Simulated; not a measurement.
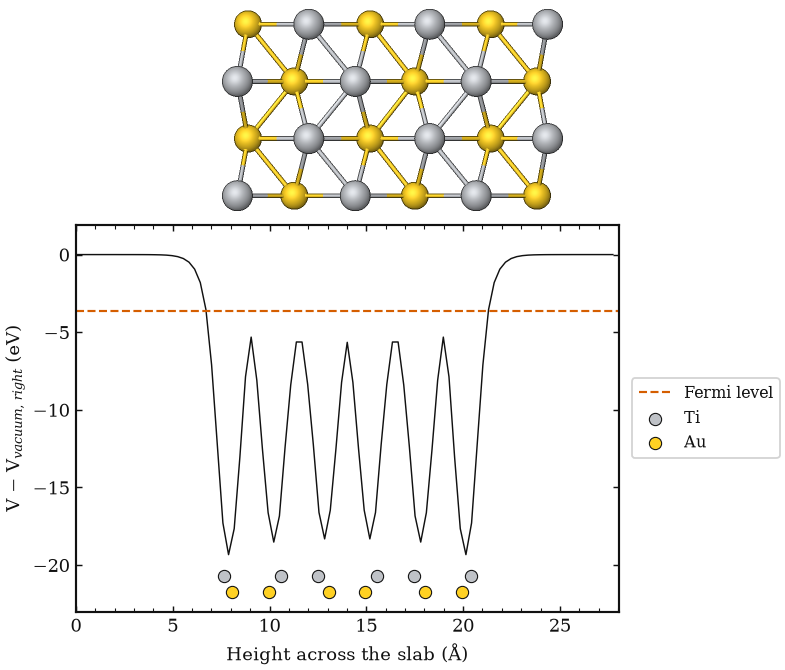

Plane-averaged electrostatic potential energy of an electron across the slab; circles at the bottom mark the heights of the atoms. The structure is drawn too.

Calculation on a (001) slab cut from TiAu (Pmma), ended by Ti planes, 12 atoms in the cell.

Computed with an electronic-structure code: DFT PBE, scalar-relativistic, plane waves, PAW, no spin polarisation, 12×8×1 k mesh, 420 eV cutoff.

Question: What is the work function?

Answer: The work function is 3.63 eV, the same on both faces. The two vacuum levels agree, so the slab has no net dipole along its normal.

Question: How thick are slab and vacuum?

Answer: The outermost atoms are 12.7 Å apart, which leaves 15.3 Å of vacuum in a cell 28.0 Å high.

Spin-orbit coupling is left out, which matters for Au.

The PBE single point behind this (12 atoms in its input) took 5.3 min of wall time on 4 threads of Arm Neoverse N1, with a peak memory of 2.6 GiB. The host was shared with other jobs. The program was a development build.
